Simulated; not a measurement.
Geometry relaxation of NH3

NH3, computed with RKS PBE0-D4/def2-TZVP.

Figures and captions count atoms from 1; the log counts them from 0 in places.

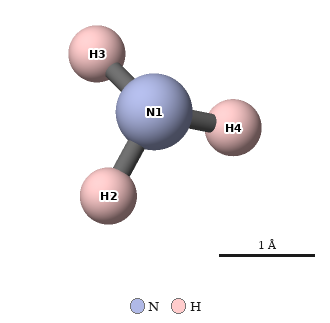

Figure 1. The input geometry (ball-and-stick view, seen at a tilt; atoms are numbered from 1 in the order of the input). Bond lengths as drawn: H–N 1.01 Å.

The input
```yaml
crystal:
  periodic: [false, false, false]
  atoms:
    - {symbol: N, position_ang: [-0.314463, 0.490888, -2.057656]}
    - {symbol: H, position_ang: [-1.128732, 1.065584, -1.877451]}
    - {symbol: H, position_ang: [0.467978, 1.119740, -2.191665]}
    - {symbol: H, position_ang: [-0.472047, 0.015503, -2.937876]}
basis:
  gaussian: {orbitals: def2-TZVP}
hamiltonian: {xc: pbe0, dispersion: d4}
relax: {f_tol: 0.005, max_steps: 200}
```

Run as:
```bash
dft run in.yaml --threads 4 --pin off --events-out ev --progress --plain --max-ram 9574MiB
```

The program's output
```
Functional definition: PBE0
  name "PBE0"
  cite "Adamo & Barone, J. Chem. Phys. 110, 6158 (1999) doi:10.1063/1.478522"
  cite "Perdew, Burke & Ernzerhof, Phys. Rev. Lett. 77, 3865 (1996) doi:10.1103/PhysRevLett.77.3865"
  parent pbe
  parameter a = 0.25
  parameter kappa = 0.804
  parameter beta = 0.06672455060314922
  exchange = (1 - a)*pbe_x(kappa = kappa, mu = beta*pi^2/3) + a*exact_x
  correlation = pbe_c(beta = beta)
287 factors; their error is unknown
mean field evaluation 1: about -1532.4616 eV, gradient 5.4e1 eV
mean field evaluation 2: about -1528.0167 eV, gradient 6.8e1 eV
mean field evaluation 4: about -1537.8010 eV, gradient 1.4e-1 eV
mean field evaluation 8: about -1537.7992 eV, gradient 2.2e-1 eV
mean field -1537.79927053 eV, -56.5130808341 hartree, gradient 4.6e-5 eV, S^2 0.000000; 0 other end points of the search recorded, 0 dependent functions left out
the calculation of the forces begins
reference -1537.79928682 eV, -56.5130814327 hartree; 5, 5 occupied and 44, 44 virtual orbitals, 287 factors
relax step   1: F+E_penalty+E_count = -1537.80838581 eV  Δ(F+E_penalty+E_count) = +0.000e0 eV  max|allowed force component| = 1.784e-2 eV/Å  Δτ_max = 0.0000 Å  (21 SCF iters, accepted)
these checks for a lower state are left out or cut short: starts, cluster_reference, orbital_swaps, neighbouring_geometries, increment
287 factors; their error is unknown
mean field evaluation 16: about -1537.8010 eV, gradient 4.9e-5 eV
mean field -1537.79930455 eV, -56.5130820845 hartree, gradient 8.6e-6 eV, S^2 0.000000; 0 other end points of the search recorded, 0 dependent functions left out
the calculation of the forces begins
reference -1537.79932084 eV, -56.5130826829 hartree; 5, 5 occupied and 44, 44 virtual orbitals, 287 factors
relax step   2: F+E_penalty+E_count = -1537.80841929 eV  Δ(F+E_penalty+E_count) = -3.348e-5 eV  max|allowed force component| = 1.248e-2 eV/Å  Δτ_max = 0.0009 Å  (26 SCF iters, accepted)
these checks for a lower state are left out or cut short: starts, cluster_reference, orbital_swaps, neighbouring_geometries, increment
287 factors; their error is unknown
mean field -1537.79931171 eV, -56.5130823474 hartree, gradient 8.6e-6 eV, S^2 0.000000; 0 other end points of the search recorded, 0 dependent functions left out
the calculation of the forces begins
reference -1537.79932799 eV, -56.5130829457 hartree; 5, 5 occupied and 44, 44 virtual orbitals, 287 factors
relax step   3: F+E_penalty+E_count = -1537.80842706 eV  Δ(F+E_penalty+E_count) = -7.774e-6 eV  max|allowed force component| = 1.992e-3 eV/Å  Δτ_max = 0.0006 Å  (25 SCF iters, accepted)
287 factors; their error is unknown
mean field evaluation 32: about -1537.7993 eV, gradient 4.9e-5 eV
```

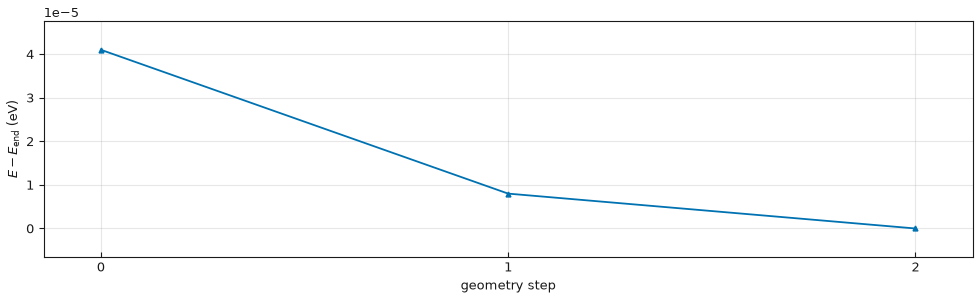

Figure 2. Progress of the relaxation, step by step (the first geometry is step 0 here and step 1 in the log). No atom moves by more than 0.005 Å after the best rigid fit. After 2 geometry steps the energy has fallen by next to nothing (0.0 eV). The largest force component goes from 0.018 to 0.002 eV/Å.

```
mean field -1537.79931171 eV, -56.5130823474 hartree, gradient 8.6e-6 eV, S^2 0.000000; 1 other end points of the search recorded, 0 dependent functions left out
the calculation of the forces begins
reference -1537.79932799 eV, -56.5130829457 hartree; 5, 5 occupied and 44, 44 virtual orbitals, 287 factors
Total energy: -1537.80844335 eV, -56.5134179290 hartree
Atom 0 at    -0.314379     0.490832    -2.056547 Å, force     0.000466    -0.001820     0.001992 eV/Å
Atom 1 at    -1.129074     1.064983    -1.878126 Å, force    -0.001048     0.000960    -0.000171 eV/Å
Atom 2 at     0.467988     1.119002    -2.192621 Å, force     0.000828     0.001012    -0.000543 eV/Å
Atom 3 at    -0.471799     0.016898    -2.937354 Å, force    -0.000245    -0.000152    -0.001279 eV/Å
Dipole moment:    -0.059363     0.227878    -0.262316 e Å
```

Trajectory as extended XYZ (Å, eV, eV/Å), 3 frames, from step=1 to step=3
```
4
Properties=species:S:1:pos:R:3:forces:R:3 step=1 energy=-1537.80839
N    -0.3145    0.4909   -2.0577   -0.0033   0.0127   0.0145
H    -1.1287    1.0656   -1.8775    0.0039  -0.0154  -0.0101
H     0.4680    1.1197   -2.1917   -0.0043  -0.0151  -0.0115
H    -0.4720    0.0155   -2.9379    0.0036   0.0178   0.0072
4
Properties=species:S:1:pos:R:3:forces:R:3 step=2 energy=-1537.80842
N    -0.3144    0.4909   -2.0571   -0.0002   0.0041   0.0125
H    -1.1289    1.0652   -1.8779   -0.0014  -0.0045  -0.0038
H     0.4679    1.1193   -2.1922    0.0011  -0.0042  -0.0056
H    -0.4719    0.0163   -2.9375    0.0005   0.0046  -0.0030
4
Properties=species:S:1:pos:R:3:forces:R:3 step=3 energy=-1537.80843
N    -0.3144    0.4908   -2.0565    0.0005  -0.0018   0.0020
H    -1.1291    1.0650   -1.8781   -0.0010   0.0010  -0.0002
H     0.4680    1.1190   -2.1926    0.0008   0.0010  -0.0005
H    -0.4718    0.0169   -2.9374   -0.0002  -0.0002  -0.0013
```

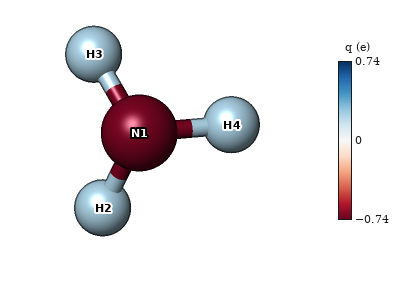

Figure 3. Mulliken charges, as the colour of each atom (ball-and-stick view, seen on its broad side; atoms are numbered from 1 in the order of the input; Mulliken charges depend strongly on the basis). By element: N −0.70 and H +0.23 e.

Key numbers

| quantity | value |
| --- | --- |
| outcome | converged |
| total energy | −1537.8084 eV |
| mean-field energy | −1537.7993 eV |
| dispersion energy | −0.0091 eV |
| SCF solution under orbital rotations | stable |
| largest force (length of the vector) at the end | 0.003 eV/Å |
| dipole moment | 1.69 D |
| hardware | 4 threads of AMD EPYC, 15 GiB of memory available, shared host |
| peak memory | 0.5 GiB |

Cost: the PBE0-D4/def2-TZVP relaxation behind this (4 atoms in its input) took 0.3 s on 4 threads of AMD EPYC 9R45. The machine was shared, so the time is rough. The program was a development build.
